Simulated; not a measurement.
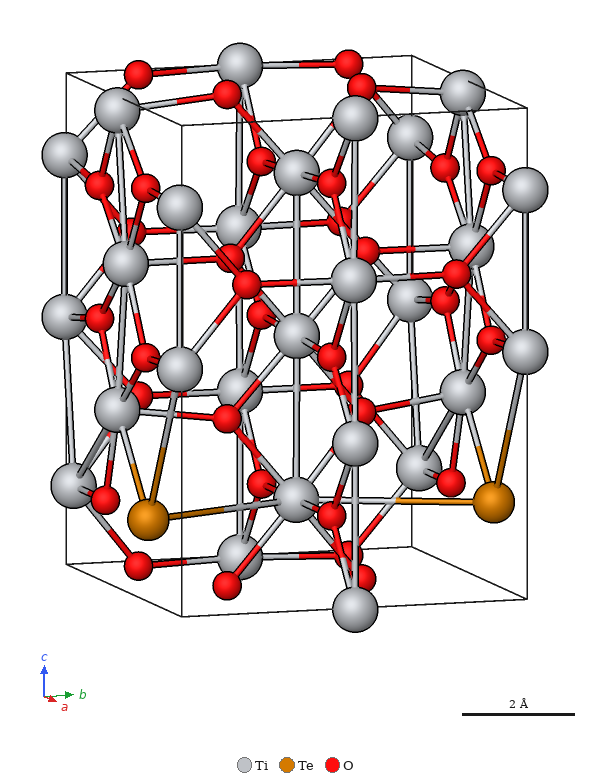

Fig. 1: The input geometry (ball-and-stick view of the cell of the calculation, seen slightly off an axis).

Field-gradient calculation, with input and output: Ti₁₂TeO₂₃ (part 1 of 3)

Ti₁₂TeO₂₃ (defect cell, 36 atoms in the cell), computed with DFT, r2SCAN, plane-wave PAW, default files, scalar-relativistic, no spin polarisation.

It belongs to a series of runs on one base structure; here: Te on a O site, charge +0, r2SCAN at the relaxed positions. Figures and captions count atoms from 1; the log counts them from 0 in places.

The program's output:
```
Te: output.efg is read without spin–orbit coupling, which moves field gradients at and beside such atoms by some per cent and up to a factor of two; PAW files take it under magnetization.noncollinear and magnetization.spin_orbit
Engine: dft, aarch64-unknown-linux-gnu
Pseudopotentials: kind: paw
Pseudopotential: Ti, paw, valence charge 12, recommended cutoff 500 eV (meta_gga), Ti.paw
Pseudopotential: Te, paw, valence charge 16, recommended cutoff 500 eV (meta_gga), Te.paw
Pseudopotential: O, paw, valence charge 6, recommended cutoff 500 eV (meta_gga), O.paw
Functional definition: r2SCAN
  parameter k0 = 0.174
  parameter k1 = 0.065
  parameter a1 = 4.9479
  exchange = r2scan_x(k0 = k0, k1 = k1, a1 = a1)
  correlation = r2scan_c
Crystal: 36 atoms, lattice volume = 375.675 Å³
Basis set: ecut = 500 eV, 9501 PW (Γ), exchange–correlation on 192×192×288 points (64 copies of the dense FFT grid, shifted against one another)
Bands: 185, of which v1, the nominal top of the filled ones, is band 149 counted from 1 (148 counted from 0)
Symmetry: 4 space group operations
Space group: Pmm2 (ITA 25), of the structure as read, at distance tolerance 7.2e-5 Å
k-points: 8 of 18 (time reversal used)
Non-local potential: Ti, projectors of the file, l = 0: 3, l = 1: 2, l = 2: 3, l = 3: 1
Non-local potential: Te, projectors of the file, l = 0: 2, l = 1: 2, l = 2: 2, l = 3: 2
Non-local potential: O, projectors of the file, l = 0: 2, l = 1: 2, l = 2: 1
PAW form: soft (Blöchl's): semilocal exchange-correlation on the pseudo side does not see the compensation charge
PAW frozen core: Ti, regenerated for the run's functional (the file was generated under x = pbe(κ = 0.804, μ = 0.2195149727645171), c = pbe(β = 0.06672455060314922))
PAW frozen core: Te, regenerated for the run's functional (the file was generated under x = pbe(κ = 0.804, μ = 0.2195149727645171), c = pbe(β = 0.06672455060314922))
PAW frozen core: O, regenerated for the run's functional (the file was generated under x = pbe(κ = 0.804, μ = 0.2195149727645171), c = pbe(β = 0.06672455060314922))
PAW one-centre angular grid: Ti, 590 points (default); XC on 160 Gauss nodes
PAW one-centre angular grid: Te, 590 points (default); XC on 160 Gauss nodes
PAW one-centre angular grid: O, 302 points (default); XC on 160 Gauss nodes
Initial density: superposition of atomic densities (neutral atoms: chi_scale 0, normalization atom), corrected by the library's trained network
Initial wavefunctions: pseudopotential atomic-orbital guess
Functional: x = r2scan, c = r2scan; τ floored in thin density (d = 2e-4 eV/Å³)
SCF iter   1: F=—  HF=-50173.447092 eV  |F-HF|=—  |Δ(HF+E_count)|=         —  Δρ=3.09e-2  dr2=4.98e0  dr2_τ=2.38e0  ethr=1.77e-3  ⟨swp⟩=6.0  Hψ=5470  notcnv=0  defer=110
preconditioner: auto → Resta (q_TF=auto, 2.625 Å⁻¹)  ε∞=7.2  [insulator: Δε(μ)=1.015 eV  Ē_g=10.655 eV  σ=0.010 eV  W_gap=1.00  n_scr=122 (ndim 8)  ℏωp=26.5 eV  f_vac=0.016  D(μ)=0.00/eV (n_scr^D=0)  ε∞_Penn≈7.2]
SCF iter   2: F=—  HF=-50173.468895 eV  |F-HF|=—  |Δ(HF+E_count)|=   2.18e-2  Δρ=1.41e-2  dr2=4.90e-1  dr2_τ=2.04e-1  ethr=1.67e-3  ⟨swp⟩=3.0  Hψ=2942  notcnv=0  defer=242
SCF iter   3: F=—  HF=-50173.415428 eV  |F-HF|=—  |Δ(HF+E_count)|=   5.35e-2  Δρ=4.93e-3  dr2=1.10e-1  dr2_τ=4.77e-3  ethr=1.65e-4  ⟨swp⟩=3.2  Hψ=2045  notcnv=0  defer=242
SCF iter   4: F=—  HF=-50173.406745 eV  |F-HF|=—  |Δ(HF+E_count)|=   8.68e-3  Δρ=1.93e-3  dr2=9.83e-3  dr2_τ=1.44e-3  ethr=3.69e-5  ⟨swp⟩=3.9  Hψ=1918  notcnv=0  defer=242
SCF iter   5: F=—  HF=-50173.407507 eV  |F-HF|=—  |Δ(HF+E_count)|=   7.62e-4  Δρ=7.19e-4  dr2=2.23e-3  dr2_τ=1.89e-4  ethr=3.30e-6  ⟨swp⟩=2.0  Hψ=2854  notcnv=0  defer=242
SCF iter   6: F=—  HF=-50173.407419 eV  |F-HF|=—  |Δ(HF+E_count)|=   8.75e-5  Δρ=2.92e-4  dr2=4.22e-4  dr2_τ=3.19e-5  ethr=7.50e-7  ⟨swp⟩=2.4  Hψ=2393  notcnv=0  defer=242
SCF iter   7: F=—  HF=-50173.407415 eV  |F-HF|=—  |Δ(HF+E_count)|=   4.32e-6  Δρ=9.22e-5  dr2=3.57e-5  dr2_τ=3.15e-6  ethr=1.42e-7  ⟨swp⟩=2.0  Hψ=1839  notcnv=0  defer=242
SCF iter   8: F=—  HF=-50173.408013 eV  |F-HF|=—  |Δ(HF+E_count)|=   5.98e-4  Δρ=4.62e-5  dr2=8.50e-6  dr2_τ=8.72e-7  ethr=1.20e-8  ⟨swp⟩=2.0  Hψ=2147  notcnv=0  defer=242
SCF iter   9: F=—  HF=-50173.408013 eV  |F-HF|=—  |Δ(HF+E_count)|=   4.10e-7  Δρ=1.62e-5  dr2=1.13e-6  dr2_τ=1.19e-7  ethr=2.85e-9  ⟨swp⟩=2.0  Hψ=1953  notcnv=0  defer=242
SCF iter  10: F=—  HF=-50173.408013 eV  |F-HF|=—  |Δ(HF+E_count)|=   9.96e-9  Δρ=7.87e-6  dr2=2.32e-7  dr2_τ=2.71e-8  ethr=3.80e-10  ⟨swp⟩=2.0  Hψ=2294  notcnv=0  defer=242
SCF iter  11: F=-50173.408013 eV  HF=-50173.408013 eV  |F-HF|=1.30e-8  |Δ(HF+E_count)|=   2.66e-8  Δρ=3.25e-6  dr2=4.06e-8  dr2_τ=3.32e-9  ethr=3.36e-11  ⟨swp⟩=15.0  Hψ=10556  notcnv=0
SCF 1 converged in 11 iterations: F = -50173.408013 eV  dr2 = 4.06e-8
  greatest PAW one-centre occupation: 1.002 electrons in one spin orbital (limit 2), on the Ti atom at site 6 (counted from 0), in its partial waves of l = 1
```

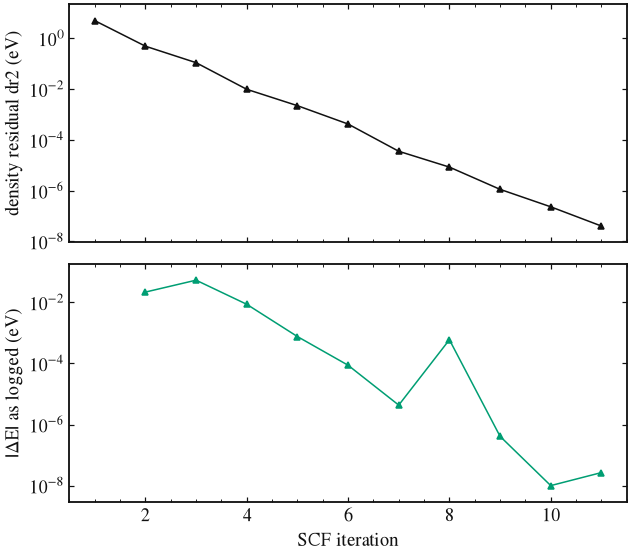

Fig. 2: Convergence of the self-consistent field: density residual dr2 and size of the energy change against the SCF iteration. The residual falls at every step.

```
SCF converged after 11 iterations
Free energy (F): -50173.408013 eV
Harris-Foulkes:  -50173.408013 eV  (|F-HF|=1.30e-8)
Internal energy: -50173.408013 eV  (E = F + TS)
E sigma→0 (E₀):  -50173.408013 eV
Fermi energy:    11.622721 eV
--- Per-component energies (eV) ---
  E_band       = -2604.410324
  E_kinetic    = 7551.543304
  E_local      = -18670.677717  (includes V_loc(G=0)·N_el)
  E_nonlocal   = 805.987386
  E_hartree    = 7484.286840
  E_xc         = -2949.230355
  E_vxc        = -4179.024008  (∫ρ·V_xc dr)
  E_paw        = -21019.078996  (= ΣΔE_a)
  E_vpaw       = -3354.337585  (= ΣTr[D̂ρ^β])
  E_aug_tail   = 0.025494  (compensation charges beyond the density's cutoff)
  E_vtau       = 273.502798  (kinetic-family band-sum trace: ∫τ·v_τ [+ j·A + Jᵃ·Aᵃ] dr)
  E_ewald      = -23372.772698
  E_core_change = -3.491271  (= ΣΔE_core)
  E_smearing   = -0.000000  (= −TS)
  E_closure    = 0.000000  (closes the sum)
  Σ components = -50173.408013   (vs F -50173.408013, Δ=0.00e0)
--- Forces (eV/Å), atoms counted from 1 ---
  atom   1  Ti     0.10486750     0.10486750     0.22507555
  atom   2  Ti     0.10486750     0.10486750    -0.22507555
  atom   3  Ti    -0.02972784    -0.02972784     0.00000000
  atom   4  Ti     0.00832061     0.00832061     0.01329633
  atom   5  Ti     0.00832061     0.00832061    -0.01329633
  atom   6  Ti     0.05733258     0.05733258     0.00000000
  atom   7  Ti    -0.06954273    -0.06954273     0.00000000
  atom   8  Ti     0.02977392     0.02977392     0.01904324
  atom   9  Ti     0.02977392     0.02977392    -0.01904324
  atom  10  Ti    -0.00997231    -0.00997231     0.00000000
  atom  11  Ti    -0.01581744    -0.01581744    -0.05879434
  atom  12  Ti    -0.01581744    -0.01581744     0.05879434
  atom  13  Te    -0.01458107    -0.01458107     0.00000000
  atom  14  O     -0.05984079    -0.05984079     0.18870665
  atom  15  O     -0.05984079    -0.05984079    -0.18870665
  atom  16  O     -0.03809949    -0.03809949     0.00000000
  atom  17  O     -0.05461504    -0.05461504    -0.00040505
  atom  18  O     -0.05461504    -0.05461504     0.00040505
  atom  19  O      0.05095137    -0.13024104    -0.08264031
  atom  20  O      0.05095137    -0.13024104     0.08264031
  atom  21  O      0.02379934    -0.02770033     0.00000000
  atom  22  O      0.06825136    -0.01493460    -0.04539923
  atom  23  O      0.06825136    -0.01493460     0.04539923
  atom  24  O      0.04379931    -0.04366712     0.00000000
  atom  25  O     -0.13024104     0.05095137    -0.08264031
  atom  26  O     -0.13024104     0.05095137     0.08264031
  atom  27  O     -0.02770033     0.02379934     0.00000000
  atom  28  O     -0.01493460     0.06825136    -0.04539923
  atom  29  O     -0.01493460     0.06825136     0.04539923
  atom  30  O     -0.04366712     0.04379931     0.00000000
  atom  31  O     -0.13411712    -0.13411712     0.00000000
  atom  32  O      0.07315557     0.07315557    -0.06543197
  atom  33  O      0.07315557     0.07315557     0.06543197
  atom  34  O      0.05805405     0.05805405     0.00000000
  atom  35  O      0.03244181     0.03244181     0.02004077
  atom  36  O      0.03244181     0.03244181    -0.02004077
  max |Σ_I F_I| component: 2.04e-4 eV/Å
--- Stress (GPa, compression-positive) ---
       10.382034       9.126486       0.000000
        9.126486      10.382034       0.000000
        0.000000       0.000000      15.379394
  P = ⅓ Tr σ = 12.0478 GPa (120.478 kbar)
--- PAW observables at the nuclei: V_zz in 10²¹ V/m², potentials from the cell's mean, atoms counted from 1 ---
  atom   1  Ti V_zz =    -9.647527   η = 0.0123   by run symmetry: allowed   C_q = -57.6192 MHz
            electrostatic potential = -2527.837334 V   contact ρ = 56727.928069 e/Å³
  atom   2  Ti V_zz =    -9.647527   η = 0.0123   by run symmetry: allowed   C_q = -57.6192 MHz
            electrostatic potential = -2527.837334 V   contact ρ = 56727.928069 e/Å³
  atom   3  Ti V_zz =    +3.797934   η = 0.2432   by run symmetry: allowed   C_q = +22.6829 MHz
            electrostatic potential = -2527.612243 V   contact ρ = 56730.231761 e/Å³
  atom   4  Ti V_zz =    -3.547789   η = 0.0404   by run symmetry: allowed   C_q = -21.1889 MHz
            electrostatic potential = -2527.173863 V   contact ρ = 56729.457041 e/Å³
  atom   5  Ti V_zz =    -3.547789   η = 0.0404   by run symmetry: allowed   C_q = -21.1889 MHz
            electrostatic potential = -2527.173863 V   contact ρ = 56729.457041 e/Å³
  atom   6  Ti V_zz =    -1.918043   η = 0.4941   by run symmetry: allowed   C_q = -11.4554 MHz
            electrostatic potential = -2527.253745 V   contact ρ = 56729.781707 e/Å³
  atom   7  Ti V_zz =    -9.732276   η = 0.1654   by run symmetry: allowed   C_q = -58.1254 MHz
            electrostatic potential = -2528.201715 V   contact ρ = 56727.878924 e/Å³
  atom   8  Ti V_zz =    -2.009729   η = 0.2322   by run symmetry: allowed   C_q = -12.0030 MHz
            electrostatic potential = -2527.171569 V   contact ρ = 56729.736488 e/Å³
  atom   9  Ti V_zz =    -2.009729   η = 0.2322   by run symmetry: allowed   C_q = -12.0030 MHz
            electrostatic potential = -2527.171569 V   contact ρ = 56729.736488 e/Å³
  atom  10  Ti V_zz =    +2.084956   η = 0.6865   by run symmetry: allowed   C_q = +12.4523 MHz
            electrostatic potential = -2526.908478 V   contact ρ = 56729.415837 e/Å³
  atom  11  Ti V_zz =    -2.638020   η = 0.5008   by run symmetry: allowed   C_q = -15.7554 MHz
            electrostatic potential = -2527.349752 V   contact ρ = 56729.608231 e/Å³
  atom  12  Ti V_zz =    -2.638020   η = 0.5008   by run symmetry: allowed   C_q = -15.7554 MHz
            electrostatic potential = -2527.349752 V   contact ρ = 56729.608231 e/Å³
  atom  13  Te V_zz =   +13.044188   η = 0.8677   by run symmetry: allowed
            electrostatic potential = -8650.329736 V   contact ρ = 1467832.179040 e/Å³
  atom  14  O  V_zz =    +3.537987   η = 0.2908   by run symmetry: allowed   C_q = -2.1883 MHz
            electrostatic potential = -625.671295 V   contact ρ = 2152.343369 e/Å³
  atom  15  O  V_zz =    +3.537987   η = 0.2908   by run symmetry: allowed   C_q = -2.1883 MHz
            electrostatic potential = -625.671295 V   contact ρ = 2152.343369 e/Å³
  atom  16  O  V_zz =    +3.242653   η = 0.6861   by run symmetry: allowed   C_q = -2.0057 MHz
            electrostatic potential = -625.982392 V   contact ρ = 2152.278031 e/Å³
  atom  17  O  V_zz =    -2.738986   η = 0.8988   by run symmetry: allowed   C_q = +1.6941 MHz
            electrostatic potential = -625.981792 V   contact ρ = 2152.407586 e/Å³
  atom  18  O  V_zz =    -2.738986   η = 0.8988   by run symmetry: allowed   C_q = +1.6941 MHz
            electrostatic potential = -625.981792 V   contact ρ = 2152.407586 e/Å³
  atom  19  O  V_zz =    -3.003825   η = 0.9252   by run symmetry: allowed   C_q = +1.8579 MHz
            electrostatic potential = -625.891860 V   contact ρ = 2152.481392 e/Å³
  atom  20  O  V_zz =    -3.003825   η = 0.9252   by run symmetry: allowed   C_q = +1.8579 MHz
            electrostatic potential = -625.891860 V   contact ρ = 2152.481392 e/Å³
  atom  21  O  V_zz =    -2.598106   η = 0.8685   by run symmetry: allowed   C_q = +1.6070 MHz
            electrostatic potential = -626.020823 V   contact ρ = 2152.233004 e/Å³
  atom  22  O  V_zz =    +2.444346   η = 0.9104   by run symmetry: allowed   C_q = -1.5119 MHz
            electrostatic potential = -625.818857 V   contact ρ = 2152.438556 e/Å³
  atom  23  O  V_zz =    +2.444346   η = 0.9104   by run symmetry: allowed   C_q = -1.5119 MHz
            electrostatic potential = -625.818857 V   contact ρ = 2152.438556 e/Å³
  atom  24  O  V_zz =    -3.042483   η = 0.8651   by run symmetry: allowed   C_q = +1.8818 MHz
            electrostatic potential = -625.896457 V   contact ρ = 2152.312376 e/Å³
  atom  25  O  V_zz =    -3.003825   η = 0.9252   by run symmetry: allowed   C_q = +1.8579 MHz
            electrostatic potential = -625.891860 V   contact ρ = 2152.481392 e/Å³
  atom  26  O  V_zz =    -3.003825   η = 0.9252   by run symmetry: allowed   C_q = +1.8579 MHz
            electrostatic potential = -625.891860 V   contact ρ = 2152.481392 e/Å³
  atom  27  O  V_zz =    -2.598106   η = 0.8685   by run symmetry: allowed   C_q = +1.6070 MHz
            electrostatic potential = -626.020823 V   contact ρ = 2152.233004 e/Å³
  atom  28  O  V_zz =    +2.444346   η = 0.9104   by run symmetry: allowed   C_q = -1.5119 MHz
            electrostatic potential = -625.818857 V   contact ρ = 2152.438556 e/Å³
  atom  29  O  V_zz =    +2.444346   η = 0.9104   by run symmetry: allowed   C_q = -1.5119 MHz
            electrostatic potential = -625.818857 V   contact ρ = 2152.438556 e/Å³
  atom  30  O  V_zz =    -3.042483   η = 0.8651   by run symmetry: allowed   C_q = +1.8818 MHz
            electrostatic potential = -625.896457 V   contact ρ = 2152.312376 e/Å³
  atom  31  O  V_zz =    -2.448394   η = 0.3680   by run symmetry: allowed   C_q = +1.5144 MHz
            electrostatic potential = -625.263947 V   contact ρ = 2152.760327 e/Å³
  atom  32  O  V_zz =    +3.276306   η = 0.4622   by run symmetry: allowed   C_q = -2.0265 MHz
            electrostatic potential = -625.848387 V   contact ρ = 2152.846044 e/Å³
  atom  33  O  V_zz =    +3.276306   η = 0.4622   by run symmetry: allowed   C_q = -2.0265 MHz
            electrostatic potential = -625.848387 V   contact ρ = 2152.846044 e/Å³
  atom  34  O  V_zz =    +1.260334   η = 0.6476   by run symmetry: allowed   C_q = -0.7795 MHz
            electrostatic potential = -625.819641 V   contact ρ = 2152.507578 e/Å³
  atom  35  O  V_zz =    -2.218102   η = 0.9431   by run symmetry: allowed   C_q = +1.3719 MHz
            electrostatic potential = -625.932738 V   contact ρ = 2152.254472 e/Å³
  atom  36  O  V_zz =    -2.218102   η = 0.9431   by run symmetry: allowed   C_q = +1.3719 MHz
            electrostatic potential = -625.932738 V   contact ρ = 2152.254472 e/Å³
--- Band table (eV; the first three rows and the last of 8) ---
  k-point 0: bands = ["-49.5337", "-49.3971", "-49.3736", "-49.3386", "-49.3175", "-49.2760", "-49.2136", "-49.1928", "-49.1353", "-48.8785", "-48.8776", "-48.6788", "-25.5067", "-25.3926", "-25.2611", "-25.2026", "-25.1667", "-24.8269", "-24.7978", "-24.7381", "-24.7290", "-24.7140", "-24.7069", "-24.6787", "-24.6343", "-24.6251", "-24.6121", "-24.6043", "-24.5500", "-24.5452", "-24.5435", "-24.5164", "-24.4868", "-24.4705", "-24.4585", "-24.4424", "-24.4359", "-24.4121", "-24.3787", "-24.3583",
      "-24.3314", "-24.3310", "-24.3245", "-24.3093", "-24.2750", "-24.1361", "-24.0812", "-24.0768", "-24.0702", "-24.0179", "-23.9722", "-23.8876", "-23.8277", "-9.9229", "-9.3107", "-8.9698", "-8.8339", "-8.7118", "-8.4615", "-8.4482", "-8.3982", "-8.2648", "-8.2334", "-8.2031", "-8.1682", "-8.1602", "-8.1525", "-8.0582", "-8.0477", "-8.0237", "-8.0149", "-7.9708", "-7.9520", "-7.8125", "-7.6508", "-7.6299", "0.1377", "3.4752", "3.9658", "4.0041",
      "4.1374", "4.2546", "4.2795", "4.3691", "4.5455", "4.6188", "4.6681", "4.8294", "4.8482", "5.0327", "5.0470", "5.0749", "5.1349", "5.1432", "5.3887", "5.4118", "5.4809", "5.5788", "5.5831", "5.6574", "5.7118", "5.7880", "5.8091", "5.8821", "5.8915", "6.0860", "6.2184", "6.2890", "6.3995", "6.4118", "6.4260", "6.4825", "6.7000", "6.8707", "7.0085", "7.0131", "7.0143", "7.0757", "7.1142", "7.1850",
      "7.4104", "7.4642", "7.5051", "7.5469", "7.6058", "7.6943", "7.7611", "7.8408", "7.8902", "7.9404", "8.0395", "8.1770", "8.2052", "8.2406", "8.2946", "8.3257", "8.4473", "8.4889", "8.4993", "8.5458", "8.6325", "8.6798", "8.7876", "8.9821", "8.9920", "9.4088", "10.9825", "11.1056", "11.2428", "12.0400", "12.1067", "12.2722", "12.5293", "12.5396", "12.5837", "12.5945", "12.6459", "12.6506", "12.6516", "12.7544",
      "12.8172", "12.9152", "12.9267", "12.9992", "13.0733", "13.0997", "13.1066", "13.1723", "13.1939", "13.2183", "13.2509", "13.2911", "13.3792", "13.3867", "13.5146", "13.5776", "13.6656", "13.7345", "13.8714", "14.0331", "14.0576", "14.2359", "14.3955", "14.4681", "14.5833"]
```

Run time: the run behind this (36 atoms in its input) took 4 min (wall time) on one thread of Arm Neoverse V1, with a peak memory of 1.6 GiB. Launch command: `dft run input.yaml --threads 1 --pin off --max-ram 3072MiB --backend cpu --events-out ev --progress --plain --runs-dir out`. The host was shared with other jobs. The program was a development build.
